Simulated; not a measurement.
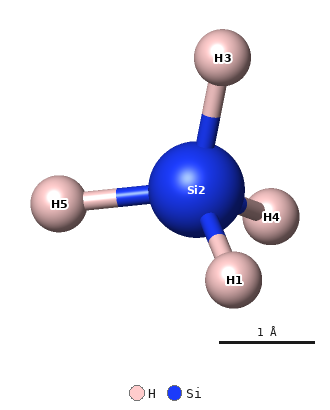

*The input geometry (ball-and-stick view, seen at a tilt; atoms are numbered from 1 in the order of the input).*

Bond lengths as drawn: H–Si 1.48 Å.

**Single-point calculation of SiH₄**

The run: single-point calculation of SiH₄. Method and program: RHF-CCSD(T), frozen core/def2-QZVPP.

The geometry comes from this level: PBE0-D4/def2-TZVP.

## Output
```
Functional definition: HF
  name "HF"
  cite "Fock, Z. Phys. 61, 126 (1930) doi:10.1007/BF01340294"
  parent pbe
  exchange = exact_x
  correlation = 0
1096 factors; integrals over basis functions are off by at most 6.6e-4 eV
mean field evaluation 1: about -7925.1104 eV, gradient 1.0e1 eV
mean field evaluation 2: about -7925.1109 eV, gradient 1.0e1 eV
mean field evaluation 4: about -7925.8005 eV, gradient 3.7e-1 eV
mean field evaluation 8: about -7925.8011 eV, gradient 3.1e-5 eV
mean field evaluation 16: about -7925.7993 eV, gradient 3.7e-1 eV
mean field -7925.80107377 eV, -291.2678171602 hartree, gradient 2.1e-6 eV, S^2 0.000000; 0 other end points of the search recorded, 0 dependent functions left out
5 core orbitals not correlated: weight in the atoms' cores, before any rotation towards them, 1.000 or more for the frozen orbitals, at most 0.000 for the correlated occupied ones
reference -7925.80107377 eV, -291.2678171602 hartree; 4, 4 occupied and 181, 181 virtual orbitals, 1096 factors
second order -4.16785639 eV of doubles, -0.00000000 eV of singles
cycle   1  -4.69515390 eV  change   -5.3e-1 eV  update   5.4e-2
cycle   2  -4.91414970 eV  change   -2.2e-1 eV  update   1.9e-2
cycle   3  -4.91976620 eV  change   -5.6e-3 eV  update   4.5e-3
cycle   4  -4.91778546 eV  change    2.0e-3 eV  update   1.6e-3
cycle   5  -4.91761262 eV  change    1.7e-4 eV  update   4.4e-4
cycle   6  -4.91755589 eV  change    5.7e-5 eV  update   9.4e-5
cycle   7  -4.91756708 eV  change   -1.1e-5 eV  update   2.0e-5
cycle   8  -4.91757528 eV  change   -8.2e-6 eV  update   4.9e-6
```

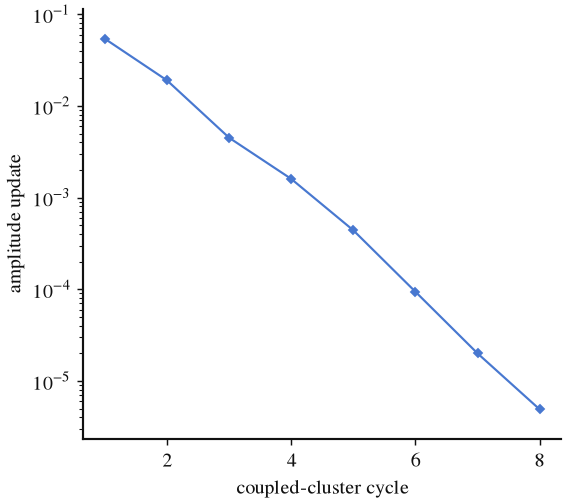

*Convergence of the coupled-cluster equations: amplitude update against the coupled-cluster cycle.*

The residual falls at every step.

```
perturbative correction -0.11696144 eV, -0.0042982535 hartree
Total energy: -7930.83561049 eV, -291.4528329719 hartree
```

This output came from the following input.

## Input file
```yaml
crystal:
  periodic: [false, false, false]
  atoms:
    - {symbol: H, position_ang: [0.853307, -0.219769, -1.815273]}
    - {symbol: Si, position_ang: [0.537180, 1.200985, -2.108364]}
    - {symbol: H, position_ang: [1.511930, 1.731601, -3.094615]}
    - {symbol: H, position_ang: [-0.834856, 1.297526, -2.667442]}
    - {symbol: H, position_ang: [0.618312, 1.994569, -0.856155]}
basis:
  gaussian: {orbitals: "def2-QZVPP.json"}
correlation: {method: ccsd_t}
```

Command:
```bash
dft run in.yaml --threads 8 --pin off --events-out ev --progress --plain --max-ram 19148MiB
```

## Results in brief

| quantity | value |
| --- | --- |
| outcome | converged |
| total energy | −7930.8356 eV |
| mean-field energy | −7925.8011 eV |
| CCSD correlation | −4.9176 eV |
| (T) correction | −0.1170 eV |
| T1 diagnostic | 0.011 |
| SCF solution under orbital rotations | stable |
| hardware | 8 threads of AMD EPYC, 31 GiB of memory available, shared host |
| wall time | 1.7 s (CPU time 12 s) |
| peak memory | 2 GiB |
